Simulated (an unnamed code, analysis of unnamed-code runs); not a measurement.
# Charge state 0 of V_H (site 1) in BeH2 (Ibam), part 2 of 2

Wanted: the geometry of V_H (site 1) at charge 0 in BeH2 (Ibam), and the states that it brings. We take a cell of 72 host atoms with 1 H taken out.

unnamed code; plane-wave PAW DFT, PBEsol; relaxation and single points of a defect supercell.

So far: Set-up; Geometry, PBEsol.

### 3. Single point

Level of this step: plane-wave PAW DFT, PBEsol; single point of a neutral defect supercell on the structure relaxed with PBEsol (unnamed code).

This run also reports how far each state near the gap is spread, and the spin density at the nuclei.

Input file q0_M1.point/input.yaml:

```yaml
crystal:
  checkpoint: "../q0_M1.relax_smeared.run"
  host: checkpoint
basis:
  ecutwfc: 420
  xc_grid: 2
hamiltonian:
  xc: pbesol
kpoints:
  mp_grid: { grid: [1, 1, 1] }
magnetization:
  spin_polarized: true
  initial_magnetization: 1
  spin_locking: { lock_magnetization: hard }
scf:
  occupations: { method: fermi_dirac, width: 0.01 }
  max_iter: 60
output:
  forces: true
  eigenvalues: true
  charged_corrections:
    epsilon: [3.63, 3.74, 3.59]
    static_epsilon: [4.37, 5.16, 5.26]
    defect_position: [0.751455, 0.40254, 0.338096]
  eigenstates: { localisation: true }
  populations: true
  efg: {}
  band_densities: [{ bands: [v1, v1] }, { bands: [c1, c1] }]
  write_density: true
  write_potential: true
  volumetric_format: npy
checkpoint:
  read: "../q0_M1.relax_smeared.run"
  write: "../q0_M1.point.run"
  compress: false
  write_wavefunctions: false
  write_every: 100000
```

The run is started by

```bash
dft run input.yaml --threads 4 --pin off --max-ram 7536MiB --backend cpu --events-out ev --progress --plain --runs-dir out
```

Numbers of over 12 decimals in the logs are rounded to 6 here.

What it wrote:

```text
[...]
crystal.checkpoint: the structure is that of <dir>, a `relax` run, at its step 5: its result, under pbesol at a charge of 0 e; 71 atoms read, 0 with a starting moment; crystal.structure_sha256 for this input is
[...]
Crystal: 71 atoms, lattice volume = 527.207 Å³
Basis set: ecut = 420 eV, 10305 PW (Γ), exchange–correlation on 160×120×144 points (8 copies of the dense FFT grid, shifted against one another)
Bands: 119, of which v1, the nominal top of the filled ones, is band 48 counted from 1 (47 counted from 0)
Symmetry: 1 space group operations
[...]
k-points: 1
[...]
Stability of the state it starts from, as read at its close in the collinear treatment: not read negative (Ritz values of 1 − χ₀K, real part plus size of imaginary part, from 0.98 to 1.2, by its mixing steps under no symmetry); [...]
Starting moments: Σ|m| = 1 μB on 71 of 71 sites; this step starts from the density that it was given
[...]
SCF iter   1: F=—  HF=-2903.613057 eV  |F-HF|=—  |Δ(HF+E_count)|=         —  Δρ=1.21e-7 (↑1.21e-7 ↓9.76e-8)  dr2=2.67e-10  dr2_m=1.90e-11  M=1.000 μB ∫|m|=1.072 μB  β_m=0.30  ethr=1.00e-12  ⟨swp⟩=5.0  Hψ=510  notcnv=0
[...]
SCF iter   2: F=-2903.613057 eV  HF=-2903.613057 eV  |F-HF|=1.67e-10  |Δ(HF+E_count)|=  1.17e-10  Δρ=8.95e-8 (↑8.95e-8 ↓7.32e-8)  dr2=1.39e-10  dr2_m=1.10e-11  M=1.000 μB ∫|m|=1.072 μB  ethr=1.00e-12  ⟨swp⟩=4.0  Hψ=531  notcnv=0
SCF 1 converged in 2 iterations: F = -2903.613057 eV  dr2 = 1.39e-10
[...]
SCF converged after 2 iterations
[...]
Magnetization: 1.0000 μB (48.0000 up, 47.0000 down)
Absolute magnetization: 1.0726 μB (∫|ρ↑−ρ↓|, with the PAW one-centre terms)
[...]
Per-site moments (μB) at R_I (Å): [(0.00131939, 0.590586), (0.000302822, 0.590904), (0.00018037, 0.589914), [... 68 left out ...]
Free energy (F): -2903.613057 eV
[...]
Internal energy: -2903.613057 eV  (E = F + TS)
E sigma→0 (E₀):  -2903.613057 eV
Fermi energy:    2.019807 (↑ 2.636880, ↓ 0.853315) eV
[...]
--- Forces (eV/Å), atoms counted from 1 ---
  atom   1  Be    -0.00033255    -0.00109056     0.00068398
  atom   2  Be     0.00197908     0.00022656     0.00140916
  [... 1 atom left out ...]
  atom   4  Be     0.00150638     0.00524920    -0.00346572
  [... 7 atoms left out ...]
  atom  12  Be     0.00397488    -0.00331062     0.00215833
  [... 19 atoms left out ...]
  atom  32  H     -0.00163724     0.00100481    -0.00069907
  [... 6 atoms left out ...]
  atom  39  H     -0.00063604     0.00136549    -0.00480217
  [... 6 atoms left out ...]
  atom  46  H      0.00142977     0.00211117    -0.00078843
  [... 1 atom left out ...]
  atom  48  H      0.00109185    -0.00009537    -0.00061428
  [... 3 atoms left out ...]
  atom  52  H      0.00028285     0.00096533    -0.00019342
  [... 7 atoms left out ...]
  atom  60  H     -0.00104843    -0.00009071     0.00229803
  [... 7 atoms left out ...]
  atom  68  H     -0.00231565    -0.00224795     0.00351932
  [... 1 atom left out ...]
  atom  70  H     -0.00101083     0.00013920     0.00123717
  [... 1 atom left out ...]
  max |Σ_I F_I| component: 3.14e-6 eV/Å
--- PAW observables at the nuclei: V_zz in 10²¹ V/m², potentials from the cell's mean, atoms counted from 1 ---
  [... 6 lines on atoms farther from the defect left out ...]
  atom   4  Be V_zz =    +0.313193   η = 0.2621   by run symmetry: allowed
            electrostatic potential = -235.978040 V   contact ρ = 235.841619 e/Å³   contact ρ_s (e/Å³): all electrons +0.360929, valence +0.434458
  [... 14 lines on atoms farther from the defect left out ...]
  atom  12  Be V_zz =    +0.345055   η = 0.2769   by run symmetry: allowed
[...]
atom  32  H  V_zz =    +1.123369   η = 0.5815   by run symmetry: allowed
[...]
atom  39  H  V_zz =    +1.134349   η = 0.6100   by run symmetry: allowed
[...]
atom  46  H  V_zz =    +1.266489   η = 0.4625   by run symmetry: allowed
[...]
atom  48  H  V_zz =    +1.262321   η = 0.4737   by run symmetry: allowed
[...]
atom  52  H  V_zz =    +1.351313   η = 0.4266   by run symmetry: allowed
[...]
atom  60  H  V_zz =    +1.086020   η = 0.6530   by run symmetry: allowed
[...]
atom  68  H  V_zz =    +1.231021   η = 0.5191   by run symmetry: allowed
[...]
atom  70  H  V_zz =    +1.177560   η = 0.5281   by run symmetry: allowed
[...]
--- Band table (eV) ---
[...]
--- Löwdin populations: 71 sites ---
  site symbol       q [e]    m [muB]
     0     Be      0.5831     0.0031
     1     Be      0.5803    -0.0003
  [... 1 atom left out ...]
     3     Be      0.7283     0.1944
  [... 7 atoms left out ...]
    11     Be      0.7085     0.1981
  [... 19 atoms left out ...]
    31      H      1.5747    -0.0038
  [... 6 atoms left out ...]
    38      H      1.5794     0.0153
  [... 6 atoms left out ...]
    45      H      1.5895    -0.0001
  [... 1 atom left out ...]
    47      H      1.5933     0.0080
  [... 3 atoms left out ...]
    51      H      1.5939     0.0050
  [... 7 atoms left out ...]
    59      H      1.5852     0.0504
  [... 7 atoms left out ...]
    67      H      1.5875     0.0123
  [... 1 atom left out ...]
    69      H      1.5840     0.0010
  [... 1 atom left out ...]
  spilling = 0.066914 (of n_electrons = 95.000000)
--- Band densities, each state counted as filled ---
  window                                       electrons  max residual (eV)  cut levels
  bands: [v1, v1]                    1.000000 + 1.000000             1.2e-5           0
  bands: [c1, c1]                    1.000000 + 1.000000             2.1e-6           0
```

It took 4.8 s on 4 threads of AMD EPYC 9R45, shared host; peak memory 0.94 GiB; 17 s of CPU time.

States next to the filling edge at the first k-point, on the run's own zero (eigenstates.tsv). The participation number counts the atoms that a state is spread over, of 71; bands count from 0.

```tsv
spin	band	energy (eV)	occupation	participation	largest share on	share
down	41	-1.613	1.00	25.0	H48	0.10
down	42	-1.599	1.00	38.0	H66	0.06
down	43	-1.499	1.00	22.9	H34	0.08
down	44	-1.460	1.00	31.4	H67	0.05
down	45	-1.413	1.00	33.1	H53	0.05
down	46	-1.053	1.00	59.7	H70	0.03
down	47	2.760	0.00	8.6	Be12	0.23
down	48	4.029	0.00	63.6	H49	0.02
down	49	4.452	0.00	61.8	H32	0.03
down	50	4.786	0.00	57.0	H56	0.03
down	51	5.014	0.00	61.7	H62	0.03
up	42	-1.616	1.00	37.1	H66	0.06
up	43	-1.507	1.00	21.8	H34	0.09
up	44	-1.472	1.00	30.3	H67	0.06
up	45	-1.430	1.00	33.3	H45	0.05
up	46	-1.072	1.00	58.4	H70	0.03
up	47	1.280	1.00	6.4	Be12	0.27
up	48	3.994	0.00	63.8	H46	0.02
up	49	4.406	0.00	64.7	H32	0.02
up	50	4.757	0.00	57.5	H51	0.03
up	51	4.962	0.00	65.1	Be12	0.03
up	52	5.068	0.00	56.4	H55	0.03
```

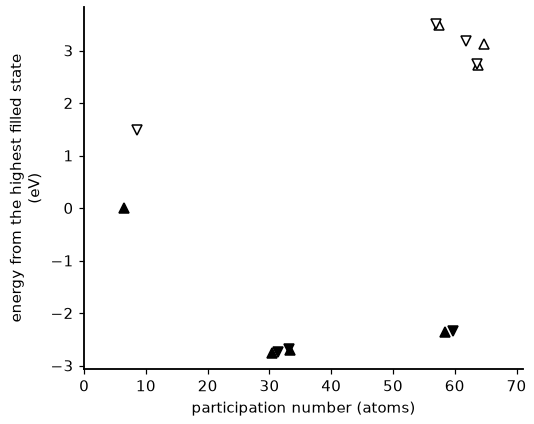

States next to the filling edge at the first k-point: energy against spread. Filled marks are occupied, open marks empty; triangles up and down are the spins.

Under PBEsol at the zone centre alone, the highest filled state is spin up, spread over 6 of 71 atoms, and the lowest empty one, 1.48 eV above it, is spin down, spread over 9 of 71 atoms.

Löwdin populations of the atoms near the centre, and their excess over far atoms of the same element, which can also hold differences between inequivalent host sites (the log counts sites from 0):

```tsv
atom	distance from the centre (Å)	electrons	excess
Be12	1.45	0.708	0.135
Be4	1.49	0.728	0.155
H32	2.09	1.575	-0.013
H52	2.12	1.594	0.006
H68	2.33	1.587	0.000
H39	2.34	1.579	-0.008
H48	2.41	1.593	0.006
H46	2.46	1.590	0.002
```

The largest moments in the atoms' spheres: Be4 0.04, Be12 0.04, H60 0.01, H43 0.00, Be17 0.00, H35 0.00 μB.

Contact couplings A = (2/3) μ0 ge μB gN μN ρs / (2S h), for each element's most abundant magnetic isotope:

```tsv
atom	isotope	distance from the centre (Å)	contact spin density (e/Å³)	A (MHz)
H60	1H	2.60	0.0617	40.9
Be12	9Be	1.45	0.419	-39.0
Be4	9Be	1.49	0.361	-33.6
H43	1H	4.26	0.0231	15.3
H32	1H	2.09	-0.0226	-14.9
H52	1H	2.12	-0.0169	-11.2
H35	1H	3.35	0.0164	10.9
H70	1H	2.52	0.0146	9.7
H66	1H	4.24	0.0144	9.6
H64	1H	4.17	0.0134	8.9
```

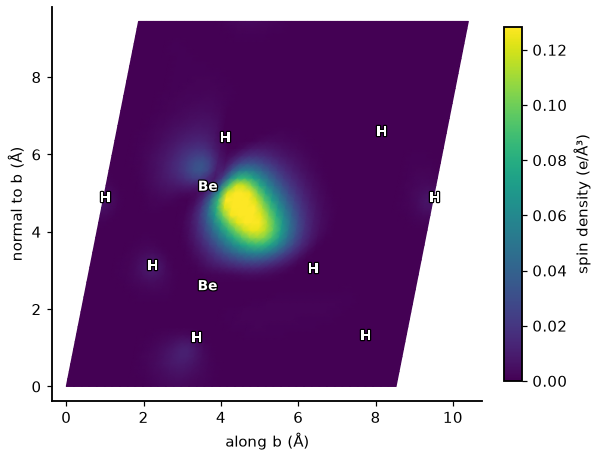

Spin density in the bc plane at fractional x = 0.751, through the centre, with atoms of Be and H within 0.45 Å of it.

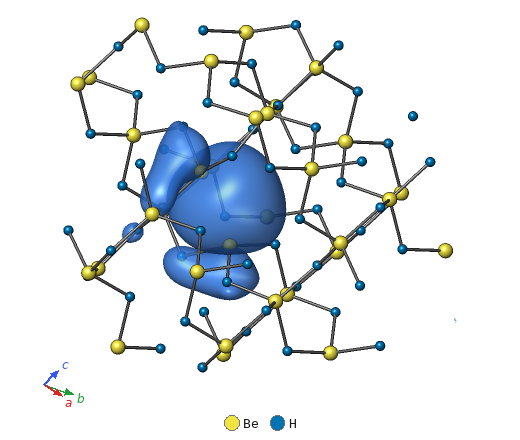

Surface of spin density = 0.01 e/Å³, which holds about 70 % of the integral of its size. Atoms within 5.5 Å of the centre are drawn. Bonds to atoms that aren't drawn are left out.

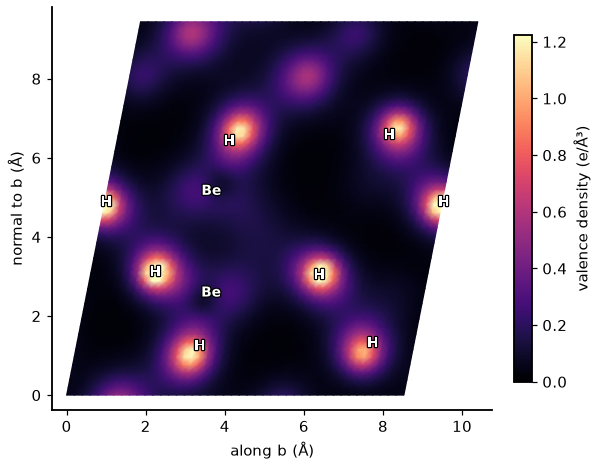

Valence density in the bc plane at fractional x = 0.751, through the centre, with atoms of Be and H within 0.45 Å of it. It is the smooth field of the valence electrons, not physical close to the nuclei.

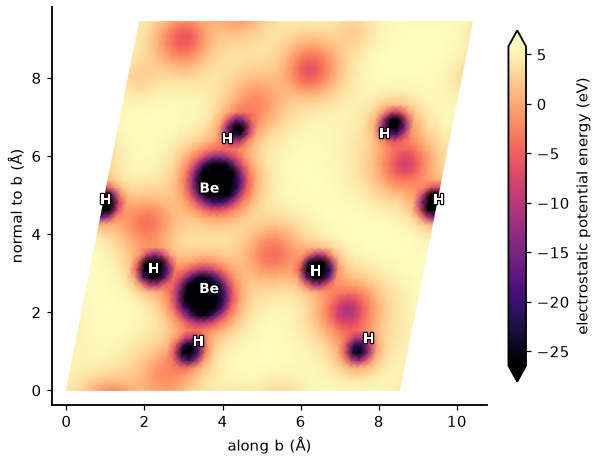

Electrostatic potential energy in the bc plane at fractional x = 0.751, through the centre, with atoms of Be and H within 0.45 Å of it. With pseudopotentials it is smooth inside the atoms' cores, unlike the true potential.

From the caveats of place-levels on the PBEsol run of this state at the zone centre alone, each cut to its opening words:

- charge 0 (1 μB): its only k-point is the zone centre, where a defect's energies can be off by tenths of an eV or more
- charge 0 (1 μB): its displacements don't fall off away from the defect: farther atoms stand 0.02 Å off the host's places

### 4. Outcome

```json
{
  "charge": "0",
  "total moment": "1.00 μB, locked in the input",
  "energy gained in the first finished relaxation of this state as set up": "0.37 eV, from the randomly displaced start",
  "largest displacement from the ideal sites": "0.27 Å",
  "atoms nearest to the centre": "Be 1.45, Be 1.49, H 2.09, H 2.12, H 2.33, H 2.34 Å",
  "highest filled state at the first k-point": "spin up, spread over 6 of 71 atoms",
  "lowest empty state at the first k-point": "1.48 eV above it, spin down, spread over 9 of 71 atoms",
  "largest contact hyperfine coupling": "41 MHz (1H, H60)"
}
```

In words: At charge 0 the cell relaxes by 0.37 eV from its start (a figure that depends in part on that start) in its first finished relaxation; after the last one (PBEsol) atoms stand up to 0.27 Å from the ideal sites; at the first k-point the highest filled state is spread over 6 of 71 atoms and the lowest empty one lies 1.48 eV above it. place-levels (PBEsol) holds charge 0 at 1 μB, and puts (+1/0) at 3.35 eV above the valence top, with a gap of 4.98 eV. The energy fell by 0.373 eV from the randomly displaced start; against the sites as typed, H52 ends farthest off, by 0.27 Å, once the mean shift is taken out. Keep in mind: sampling at the zone centre alone can move energies of charged and open-shell states by tenths of an eV or more in cells of this size; the images are only 8.0 Å apart; PBEsol makes the gap too small and tends to spread out bound carriers.

[Logs are printed without paths, hosts, clocks, repeated set-up lines and the standing remarks that a program may print on its own settings, such as how far it seeks lower states.]

[Hosts, paths, dates, database ids (printed as entryN), source tags and the programs' standing remarks are cut or masked in the printed files.]

[A defect's name tells the site on which it was built; relaxed atoms can leave that site.]

[For some hosts the program warned that the k-mesh of the response run may be too coarse for force constants and the static dielectric constant; such warnings are not shown here.]
